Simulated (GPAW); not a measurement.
# NaI: reflectivity and absorption

NaI (space group Fm3̄m, No. 225), with a = 6.529 Å. The run used PBE in GPAW, with local fields in the random-phase approximation (RPA), on a mesh of 14 × 14 × 14 k-points, with Lorentzian lines of 0.20 eV full width, widened afterwards by a Gaussian of 0.36 eV to dampen the ripples of the k-mesh. The curves follow from the dielectric function.

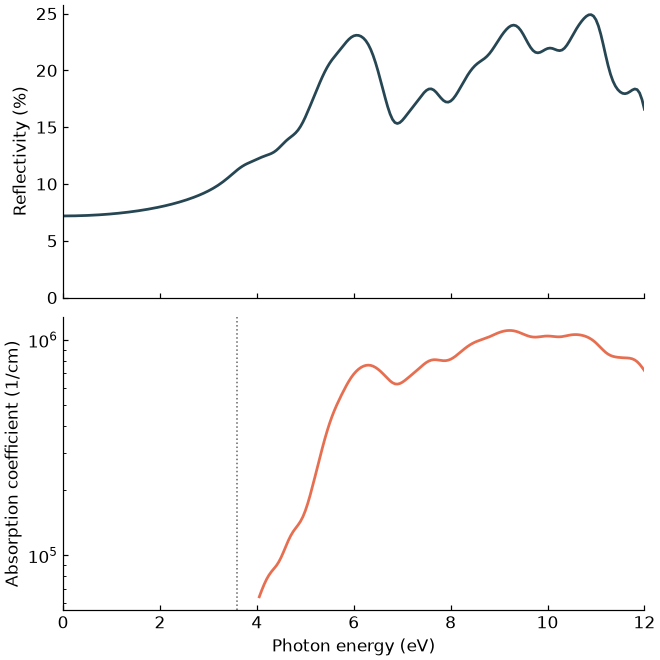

At normal incidence a surface in air reflects 8.0 % of light of 2.0 eV. The dotted line marks the smallest vertical gap on the mesh, 3.59 eV. The absorption curve is drawn from 4.0 eV on, since nearer the gap the width of the lines shapes it. At 5.0 eV the coefficient is 160000 per cm, so the intensity falls to 1/e within 62.1 nm.

Small bumps, above all near the onset, can be left over from the k-mesh. Excitons are missing, so measured absorption is stronger near its onset. The gap of PBE is as a rule too small: direct transitions that show just above it here may need more energy in the real crystal. Spin–orbit coupling, sizeable for I, isn't included.

Unless a measurement is named, the values are calculated.

Wall times in the study that this comes from, which may hold more runs than are used here (GPAW, PBE, NaI, 2 atoms, cutoff 450 eV), all on 1 thread of Arm Neoverse V2, shared host:

| run | k-mesh | local-field cutoff | wall time |
| --- | --- | --- | --- |
| SCF | 6×6×6 | – | 4.7 s |
| states at fixed density | 14×14×14 | – | 2.4 min |
| dielectric function | 14×14×14 | 60 eV | 18 s |

Each time is that of one step. Some steps read the files of earlier runs, which need not all be listed here.
